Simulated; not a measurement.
# Which axis? Three views of BaBiO₃

BaBiO₃ (space group I4/mcm, No. 140), with a = 6.105 Å and c = 8.765 Å. This is the relaxed structure, by PBEsol.

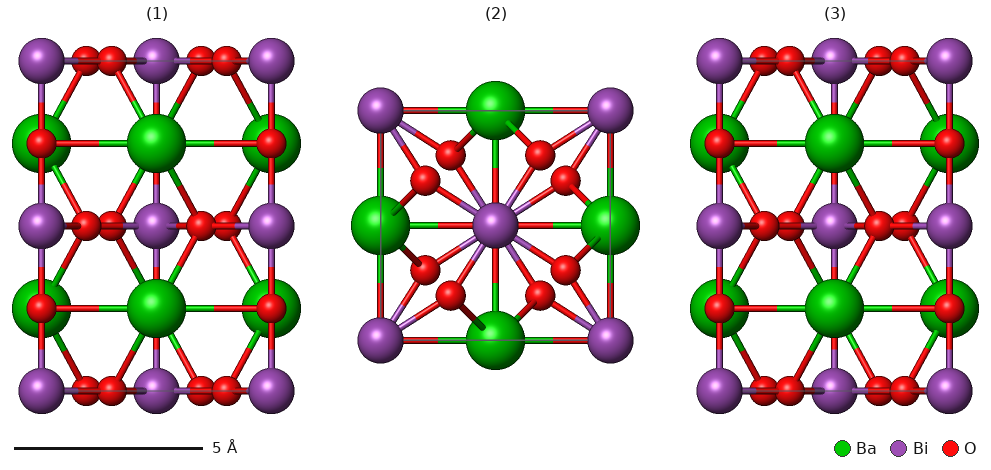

**Which panel looks down c?** Panel (2). Down c the outline of a tetragonal cell is a square, 6.10 Å on a side. The other two show rectangles of 6.10 by 8.76 Å.

Atoms that lie behind one another merge in such a view: the 45 balls drawn show at 27 places down a, 27 places down b and 17 places down c.

Whether BaBiO₃ takes this structure at room conditions isn't tested here.

Measured cost: 60 s on 4 threads of Arm Neoverse V2, shared host (cell relaxation, PBEsol, BaBiO3, 10 atoms, k-mesh 8×8×8, cutoff 420 eV).
